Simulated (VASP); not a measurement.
# AlGa3P4: accuracy against cost in the plane-wave cutoff and SCF threshold, part 3 of 4

How sensitive are energy, pressure and forces of AlGa3P4 to the plane-wave cutoff and SCF threshold? The atoms are off their equilibrium sites, so that forces can be compared too. The series runs use r2SCAN, on a cell relaxed with PBE. The cell is invented: it takes the structure of a Materials Project entry for AlGa3N4 (space group 215 there), with some of its atoms replaced by other elements, volume scaled by an estimate. It may not be a known or stable phase.

VASP 6.6.1, plane waves and PAW; the level of theory is named at each step.

Still holding for the runs below: Spin-orbit coupling is off here; it would split degenerate levels.

So far. Step 4 (Plane-wave cutoff: ENCUT = 170): The series starts at -9.1847 eV an atom and -81.40 GPa, after 16 cycles in 81 s. Step 5 (Plane-wave cutoff: ENCUT = 210): Against the run before the energy moves by -877.95 meV an atom and the pressure by +62.06 GPa, after 16 cycles in 2.4 min.

**6. Plane-wave cutoff: ENCUT = 250**

Level of this step: r2SCAN; plane waves and PAW (Ga_d, P, Al); invented cell (VASP).

Contents of INCAR:

```
SYSTEM = AlGa3P4
PREC = Accurate
ENCUT = 250
EDIFF = 1E-06
NELM = 100
ISMEAR = -1
SIGMA = 0.05
LREAL = .FALSE.
ALGO = Normal
METAGGA = R2SCAN
LASPH = .TRUE.
NBANDS = 39
LORBIT = 11
LWAVE = .FALSE.
LCHARG = .FALSE.
KPAR = 4
ISIF = 2
```

Contents of POSCAR:

```
AlGa3P4
1.0
    5.5009048488      0.0000000000      0.0000000000
    0.0000000000      5.5009048488      0.0000000000
    0.0000000000      0.0000000000      5.5009048488
Ga P Al
3 4 1
Direct
    0.5029580000      0.4979510000      0.0036300000
    0.5096220000     -0.0042190000      0.5020810000
    0.0007460000      0.4980350000      0.4916470000
    0.7419380000      0.7534500000      0.2497270000
    0.7469530000      0.2458930000      0.7491650000
    0.2510200000      0.7521330000      0.7506290000
    0.2439490000      0.2429650000      0.2469930000
   -0.0034280000     -0.0016960000      0.0078940000
```

Contents of KPOINTS:

```
Automatic mesh
0
Gamma
5 5 5
0 0 0
```

Potentials, in the order of the species: Ga_d, P and Al (PBE family, release 64).

Command:

```sh
$ mpirun -np 4 vasp_std
```

Log:

```text
[... set-up lines as in an earlier step ...]
 entering main loop
       N       E                     dE             d eps       ncg     rms          rms(c)
DAV:   1     0.317496810083E+03    0.31750E+03   -0.19193E+04  5112   0.133E+03
DAV:   2    -0.410867021420E+02   -0.35858E+03   -0.34339E+03  5420   0.373E+02
DAV:   3    -0.875355556655E+02   -0.46449E+02   -0.45247E+02  5733   0.114E+02
DAV:   4    -0.896171594186E+02   -0.20816E+01   -0.20692E+01  6586   0.257E+01
[...]
DAV:  13    -0.813302325111E+02    0.70850E-06   -0.12759E-05  5670   0.431E-02    0.959E-03
DAV:  14    -0.813302314664E+02    0.10448E-05   -0.33885E-06  4583   0.399E-02    0.141E-03
DAV:  15    -0.813302306042E+02    0.86214E-06   -0.13860E-06  4041   0.104E-02
   1 F= -.81330231E+02 E0= -.81330231E+02  d E =-.210773E-08
```

Elapsed: 2.5 min, on 4 MPI ranks of Intel Xeon Platinum 8488C (Sapphire Rapids), shared host; peak memory 0.9 GiB.

Parts of OUTCAR (step 6):

```text
  Total       -5.2144575     -5.1715287     -5.2497063      0.3966650      1.0022419     -0.1226880
  in kB      -50.1900139    -49.7768174    -50.5292894      3.8179660      9.6467438     -1.1808922
  external PRESSURE =     -50.1653735 kB  Pullay stress =       0.0000000 kB

 POSITION                                       TOTAL-FORCE (eV/Angst)
 -----------------------------------------------------------------------------------
      2.76672      2.73918      0.01997        -0.511791     -0.087401     -0.368830
      2.80338      5.47770      2.76190        -0.849473      0.277822      0.121900
      0.00410      2.73964      2.70450        -0.054563      0.143521      0.464716
      4.08133      4.14466      1.37372         0.521259     -0.500321     -0.006384
      4.10892      1.35263      4.12109         0.448075      0.320711      0.151146
      1.38084      4.13741      4.12914        -0.160983     -0.267533      0.034369
      1.34194      1.33653      1.35868         0.615730      0.246470      0.323537
      5.48205      5.49158      0.04342        -0.008254     -0.133269     -0.720454
 -----------------------------------------------------------------------------------
    total drift:                               -0.038733      0.076452     -0.029269

  FREE ENERGIE OF THE ION-ELECTRON SYSTEM (eV)
  ---------------------------------------------------
  free  energy   TOTEN  =       -81.3302306042 eV

  energy  without entropy=      -81.3302306021  energy(sigma->0) =      -81.33023060

[... 1 part as in an earlier step ...]

[... 2 further parts left out ...]
[key lines of the parts left out:]
E-fermi :   5.1205
```

Against the run before the energy moves by -103.61 meV an atom and the pressure by +14.32 GPa, after 15 cycles in 2.5 min.

**7. Plane-wave cutoff: ENCUT = 280**

INCAR: that of step 6 with these lines changed.

```diff
@@ -2,3 +2,3 @@
 PREC = Accurate
-ENCUT = 250
+ENCUT = 280
 EDIFF = 1E-06
```

POSCAR is that of step 6.

KPOINTS is that of step 6.

Command:

```sh
$ mpirun -np 4 vasp_std
```

Log:

```text
[... set-up lines as in an earlier step ...]
 entering main loop
       N       E                     dE             d eps       ncg     rms          rms(c)
DAV:   1     0.346595937367E+03    0.34660E+03   -0.20243E+04  5026   0.146E+03
DAV:   2    -0.358734855774E+02   -0.38247E+03   -0.36635E+03  5571   0.404E+02
DAV:   3    -0.872671118463E+02   -0.51394E+02   -0.50135E+02  5683   0.124E+02
DAV:   4    -0.896725384586E+02   -0.24054E+01   -0.23918E+01  6589   0.291E+01
[...]
DAV:  11    -0.814220362665E+02   -0.34181E-04   -0.19829E-04  6038   0.349E-01    0.242E-02
DAV:  12    -0.814220542596E+02   -0.17993E-04   -0.93527E-05  6547   0.764E-02    0.223E-02
DAV:  13    -0.814220534169E+02    0.84274E-06   -0.66154E-06  5961   0.205E-02
   1 F= -.81422053E+02 E0= -.81422053E+02  d E =-.213853E-08
```

Elapsed: 3 min, on 4 MPI ranks; peak memory 1 GiB.

Parts of OUTCAR (step 7):

```text
  Total       -2.6051276     -2.6445956     -2.6036118      0.3893916      1.0072865     -0.1204466
  in kB      -25.0747830    -25.4546692    -25.0601931      3.7479586      9.6952988     -1.1593184
  external PRESSURE =     -25.1965484 kB  Pullay stress =       0.0000000 kB

 POSITION                                       TOTAL-FORCE (eV/Angst)
 -----------------------------------------------------------------------------------
      2.76672      2.73918      0.01997        -0.522221     -0.076623     -0.380370
      2.80338      5.47770      2.76190        -0.834460      0.279602      0.118558
      0.00410      2.73964      2.70450        -0.052701      0.129201      0.466657
      4.08133      4.14466      1.37372         0.522553     -0.502528     -0.001983
      4.10892      1.35263      4.12109         0.445841      0.321398      0.152864
      1.38084      4.13741      4.12914        -0.164440     -0.269043      0.036395
      1.34194      1.33653      1.35868         0.613966      0.248892      0.326791
      5.48205      5.49158      0.04342        -0.008537     -0.130900     -0.718912
 -----------------------------------------------------------------------------------
    total drift:                               -0.022714      0.072313     -0.053070

  FREE ENERGIE OF THE ION-ELECTRON SYSTEM (eV)
  ---------------------------------------------------
  free  energy   TOTEN  =       -81.4220534169 eV

  energy  without entropy=      -81.4220534147  energy(sigma->0) =      -81.42205342

[... 1 part as in an earlier step ...]

[... 2 further parts left out ...]
[key lines of the parts left out:]
E-fermi :   5.1210
```

Against the run before the energy moves by -11.48 meV an atom and the pressure by +2.50 GPa, after 13 cycles in 3 min.

**8. Plane-wave cutoff: ENCUT = 330**

INCAR: that of step 7 with these lines changed.

```diff
@@ -2,3 +2,3 @@
 PREC = Accurate
-ENCUT = 280
+ENCUT = 330
 EDIFF = 1E-06
```

POSCAR is that of step 7.

KPOINTS is that of step 7.

Command:

```sh
$ mpirun -np 4 vasp_std
```

Log:

```text
[... set-up lines as in an earlier step ...]
 entering main loop
       N       E                     dE             d eps       ncg     rms          rms(c)
DAV:   1     0.382481276870E+03    0.38248E+03   -0.21960E+04  5078   0.163E+03
DAV:   2    -0.282536947457E+02   -0.41073E+03   -0.39353E+03  5511   0.447E+02
DAV:   3    -0.866452341359E+02   -0.58392E+02   -0.56611E+02  5681   0.135E+02
DAV:   4    -0.896769995188E+02   -0.30318E+01   -0.30134E+01  6623   0.331E+01
[...]
DAV:  14    -0.814474548680E+02    0.13260E-05   -0.63756E-07  3671   0.203E-02    0.350E-03
DAV:  15    -0.814474559687E+02   -0.11007E-05   -0.36182E-07  3640   0.820E-03    0.201E-03
DAV:  16    -0.814474560265E+02   -0.57770E-07   -0.20655E-07  3591   0.395E-03
   1 F= -.81447456E+02 E0= -.81447456E+02  d E =-.216809E-08
```

Wall time 4.1 min (4 MPI ranks); peak memory 1.3 GiB.

OUTCAR, selected parts (step 8):

```text
  Total       -1.9896180     -2.0079371     -1.9867677      0.3848652      1.0034470     -0.1262706
  in kB      -19.1504017    -19.3267261    -19.1229669      3.7043907      9.6583430     -1.2153756
  external PRESSURE =     -19.2000316 kB  Pullay stress =       0.0000000 kB

 POSITION                                       TOTAL-FORCE (eV/Angst)
 -----------------------------------------------------------------------------------
      2.76672      2.73918      0.01997        -0.516470     -0.085353     -0.368540
      2.80338      5.47770      2.76190        -0.832513      0.270019      0.118077
      0.00410      2.73964      2.70450        -0.051105      0.132627      0.445507
      4.08133      4.14466      1.37372         0.519880     -0.498666     -0.001364
      4.10892      1.35263      4.12109         0.443184      0.323112      0.155477
      1.38084      4.13741      4.12914        -0.164887     -0.265130      0.038694
      1.34194      1.33653      1.35868         0.612346      0.249698      0.327695
      5.48205      5.49158      0.04342        -0.010435     -0.126307     -0.715548
 -----------------------------------------------------------------------------------
    total drift:                               -0.009844      0.053647     -0.066413

  FREE ENERGIE OF THE ION-ELECTRON SYSTEM (eV)
  ---------------------------------------------------
  free  energy   TOTEN  =       -81.4474560265 eV

  energy  without entropy=      -81.4474560243  energy(sigma->0) =      -81.44745603

[... 1 part as in an earlier step ...]

[... 2 further parts left out ...]
[key lines of the parts left out:]
E-fermi :   5.1174
```

Against the run before the energy moves by -3.18 meV an atom and the pressure by +0.60 GPa, after 16 cycles in 4.1 min.

**9. Plane-wave cutoff: ENCUT = 370**

INCAR: that of step 8 with these lines changed.

```diff
@@ -2,3 +2,3 @@
 PREC = Accurate
-ENCUT = 330
+ENCUT = 370
 EDIFF = 1E-06
```

POSCAR is that of step 8.

KPOINTS is that of step 8.

Command:

```sh
$ mpirun -np 4 vasp_std
```

Log:

```text
[... set-up lines as in an earlier step ...]
 entering main loop
       N       E                     dE             d eps       ncg     rms          rms(c)
DAV:   1     0.404288020878E+03    0.40429E+03   -0.23418E+04  5113   0.174E+03
DAV:   2    -0.248047788120E+02   -0.42909E+03   -0.41148E+03  5451   0.477E+02
DAV:   3    -0.863959034661E+02   -0.61591E+02   -0.59700E+02  5673   0.140E+02
DAV:   4    -0.896630601389E+02   -0.32672E+01   -0.32439E+01  6564   0.346E+01
[...]
DAV:  11    -0.814460124846E+02   -0.37380E-04   -0.21628E-04  6086   0.381E-01    0.312E-02
DAV:  12    -0.814460362638E+02   -0.23779E-04   -0.11417E-04  6494   0.871E-02    0.219E-02
DAV:  13    -0.814460353361E+02    0.92769E-06   -0.86281E-06  6475   0.228E-02
   1 F= -.81446035E+02 E0= -.81446035E+02  d E =-.217994E-08
```

The job ended after 3.6 min (4 MPI ranks; peak memory 1.3 GiB).

From OUTCAR (step 9):

```text
  Total       -2.1189406     -2.1372208     -2.1159679      0.3840864      1.0036343     -0.1264391
  in kB      -20.3951527    -20.5711026    -20.3665404      3.6968947      9.6601457     -1.2169968
  external PRESSURE =     -20.4442652 kB  Pullay stress =       0.0000000 kB

 POSITION                                       TOTAL-FORCE (eV/Angst)
 -----------------------------------------------------------------------------------
      2.76672      2.73918      0.01997        -0.516718     -0.085423     -0.368611
      2.80338      5.47770      2.76190        -0.832529      0.270333      0.117991
      0.00410      2.73964      2.70450        -0.051095      0.132817      0.445462
      4.08133      4.14466      1.37372         0.520878     -0.497797     -0.002349
      4.10892      1.35263      4.12109         0.444145      0.322368      0.156463
      1.38084      4.13741      4.12914        -0.165746     -0.264455      0.039700
      1.34194      1.33653      1.35868         0.611369      0.248450      0.326613
      5.48205      5.49158      0.04342        -0.010305     -0.126293     -0.715269
 -----------------------------------------------------------------------------------
    total drift:                               -0.009806      0.054020     -0.066946

  FREE ENERGIE OF THE ION-ELECTRON SYSTEM (eV)
  ---------------------------------------------------
  free  energy   TOTEN  =       -81.4460353361 eV

  energy  without entropy=      -81.4460353340  energy(sigma->0) =      -81.44603534

[... 1 part as in an earlier step ...]

[... 2 further parts left out ...]
[key lines of the parts left out:]
E-fermi :   5.1163
```

Against the run before the energy moves by +0.18 meV an atom and the pressure by -0.12 GPa, after 13 cycles in 3.6 min.

**10. Plane-wave cutoff: ENCUT = 450**

INCAR: that of step 9 with these lines changed.

```diff
@@ -2,3 +2,3 @@
 PREC = Accurate
-ENCUT = 370
+ENCUT = 450
 EDIFF = 1E-06
```

POSCAR is that of step 9.

KPOINTS is that of step 9.

Command:

```sh
$ mpirun -np 4 vasp_std
```

Log:

```text
[... set-up lines as in an earlier step ...]
 entering main loop
       N       E                     dE             d eps       ncg     rms          rms(c)
DAV:   1     0.445145621451E+03    0.44515E+03   -0.26076E+04  5173   0.196E+03
DAV:   2    -0.159466709053E+02   -0.46109E+03   -0.44163E+03  5406   0.536E+02
DAV:   3    -0.858533703346E+02   -0.69907E+02   -0.67670E+02  5792   0.152E+02
DAV:   4    -0.896451048310E+02   -0.37917E+01   -0.37670E+01  6412   0.374E+01
[...]
DAV:  11    -0.814522925887E+02   -0.37955E-04   -0.21061E-04  6128   0.401E-01    0.326E-02
DAV:  12    -0.814523176952E+02   -0.25107E-04   -0.11227E-04  6389   0.831E-02    0.223E-02
DAV:  13    -0.814523170573E+02    0.63791E-06   -0.78554E-06  6676   0.218E-02
   1 F= -.81452317E+02 E0= -.81452317E+02  d E =-.218321E-08
```

Wall time 5 min (4 MPI ranks); peak memory 1.7 GiB.

From OUTCAR (step 10):

```text
  Total       -1.9950393     -2.0141065     -2.0096207      0.3897151      0.9991034     -0.1220597
  in kB      -19.2025829    -19.3861075    -19.3429313      3.7510717      9.6165354     -1.1748451
  external PRESSURE =     -19.3105405 kB  Pullay stress =       0.0000000 kB

 POSITION                                       TOTAL-FORCE (eV/Angst)
 -----------------------------------------------------------------------------------
      2.76672      2.73918      0.01997        -0.482084     -0.100530     -0.341176
      2.80338      5.47770      2.76190        -0.866447      0.255978      0.127880
      0.00410      2.73964      2.70450        -0.046962      0.121128      0.458373
      4.08133      4.14466      1.37372         0.521151     -0.488708     -0.012829
      4.10892      1.35263      4.12109         0.443389      0.329836      0.145928
      1.38084      4.13741      4.12914        -0.167392     -0.256468      0.030744
      1.34194      1.33653      1.35868         0.609856      0.256134      0.315337
      5.48205      5.49158      0.04342        -0.011511     -0.117370     -0.724257
 -----------------------------------------------------------------------------------
    total drift:                                0.000719     -0.010745      0.013519

  FREE ENERGIE OF THE ION-ELECTRON SYSTEM (eV)
  ---------------------------------------------------
  free  energy   TOTEN  =       -81.4523170573 eV

  energy  without entropy=      -81.4523170551  energy(sigma->0) =      -81.45231706

[... 1 part as in an earlier step ...]

[... 2 further parts left out ...]
[key lines of the parts left out:]
E-fermi :   5.1190
```

Against the run before the energy moves by -0.79 meV an atom and the pressure by +0.11 GPa, after 13 cycles in 5 min.

**11. Plane-wave cutoff: ENCUT = 570**

INCAR: that of step 10 with these lines changed.

```diff
@@ -2,3 +2,3 @@
 PREC = Accurate
-ENCUT = 450
+ENCUT = 570
 EDIFF = 1E-06
```

POSCAR is that of step 10.

KPOINTS is that of step 10.

Command:

```sh
$ mpirun -np 4 vasp_std
```

Log:

```text
[... set-up lines as in an earlier step ...]
 entering main loop
       N       E                     dE             d eps       ncg     rms          rms(c)
DAV:   1     0.493889544276E+03    0.49389E+03   -0.29739E+04  5213   0.228E+03
DAV:   2    -0.769198650956E+01   -0.50158E+03   -0.48081E+03  5409   0.604E+02
DAV:   3    -0.851686180055E+02   -0.77477E+02   -0.74699E+02  5722   0.165E+02
DAV:   4    -0.896251168429E+02   -0.44565E+01   -0.44257E+01  6352   0.410E+01
[...]
DAV:  11    -0.814575127595E+02   -0.40409E-04   -0.20849E-04  6150   0.399E-01    0.326E-02
DAV:  12    -0.814575377597E+02   -0.25000E-04   -0.10875E-04  6572   0.844E-02    0.229E-02
DAV:  13    -0.814575372834E+02    0.47629E-06   -0.70300E-06  6703   0.255E-02
   1 F= -.81457537E+02 E0= -.81457537E+02  d E =-.218393E-08
```

Run time: 7.2 min. Hardware: 4 MPI ranks; peak memory 2.4 GiB.

From OUTCAR (step 11):

```text
  Total       -1.9598513     -1.9788000     -1.9640676      0.3844775      1.0015229     -0.1236340
  in kB      -18.8638922    -19.0462768    -18.9044743      3.7006591      9.6398228     -1.1899978
  external PRESSURE =     -18.9382144 kB  Pullay stress =       0.0000000 kB

 POSITION                                       TOTAL-FORCE (eV/Angst)
 -----------------------------------------------------------------------------------
      2.76672      2.73918      0.01997        -0.496137     -0.092001     -0.349609
      2.80338      5.47770      2.76190        -0.854686      0.259566      0.116747
      0.00410      2.73964      2.70450        -0.049369      0.127461      0.454102
      4.08133      4.14466      1.37372         0.521916     -0.493147     -0.008166
      4.10892      1.35263      4.12109         0.444355      0.326439      0.150848
      1.38084      4.13741      4.12914        -0.166612     -0.260073      0.034941
      1.34194      1.33653      1.35868         0.611172      0.252635      0.320384
      5.48205      5.49158      0.04342        -0.010640     -0.120880     -0.719247
 -----------------------------------------------------------------------------------
    total drift:                               -0.006319      0.018148     -0.021596

  FREE ENERGIE OF THE ION-ELECTRON SYSTEM (eV)
  ---------------------------------------------------
  free  energy   TOTEN  =       -81.4575372834 eV

  energy  without entropy=      -81.4575372812  energy(sigma->0) =      -81.45753728

[... 1 part as in an earlier step ...]

[... 2 further parts left out ...]
[key lines of the parts left out:]
E-fermi :   5.1189
```

Against the run before the energy moves by -0.65 meV an atom and the pressure by +0.04 GPa, after 13 cycles in 7.2 min.

**12. The plane-wave cutoff series as a table**

This step: convergence of r2SCAN results with the cutoff; plane waves and PAW; invented cell (VASP 6.6.1).

Derived from the runs above.

Differences are taken from the run with ENCUT = 570. Results of the series, by row:

| setting | status | energy less the reference (meV/atom) | pressure (GPa) | largest force difference (meV/Å) | gap (eV) | SCF cycles | wall time (s) |
| --- | --- | --- | --- | --- | --- | --- | --- |
| ENCUT = 170 | converged | 997.5 | -81.4 | 92.53 | 1.678 | 16 | 81 |
| ENCUT = 210 | converged | 119.5 | -19.34 | 20.53 | 1.682 | 16 | 142 |
| ENCUT = 250 | converged | 15.91 | -5.017 | 19.22 | 1.678 | 15 | 149.1 |
| ENCUT = 280 | converged | 4.435 | -2.52 | 30.76 | 1.677 | 13 | 177.1 |
| ENCUT = 330 | converged | 1.26 | -1.92 | 22.17 | 1.675 | 16 | 245.1 |
| ENCUT = 370 | converged | 1.438 | -2.044 | 22.16 | 1.675 | 13 | 216.1 |
| ENCUT = 450 | converged | 0.6525 | -1.931 | 14.05 | 1.675 | 13 | 302.1 |
| ENCUT = 570 | converged | 0 | -1.894 | 0 | 1.675 | 13 | 433.1 |

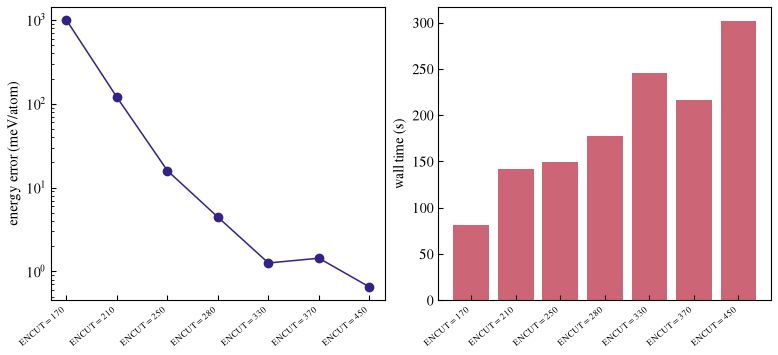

The energy error in size, against the reference run (errors under 0.01 are drawn at 0.01), and the wall time by setting.

(Part 3 of 4 ends here.)

[Lines on the potential files, build, host, timing and source positions are cut from VASP's logs without a mark.]

[Logs are printed without paths, hosts, clocks, repeated set-up lines and the standing remarks that a program may print on its own settings, such as how far it seeks lower states.]

[Hosts, paths, dates, database ids (printed as entryN), source tags and the programs' standing remarks are cut or masked in the printed files.]

[A measured line is paired with the nearest computed mode of its activity, which favours agreement.]

[In band tables of VASP the shares of atoms and orbitals are scaled to a sum of 1 inside the atoms' spheres.]
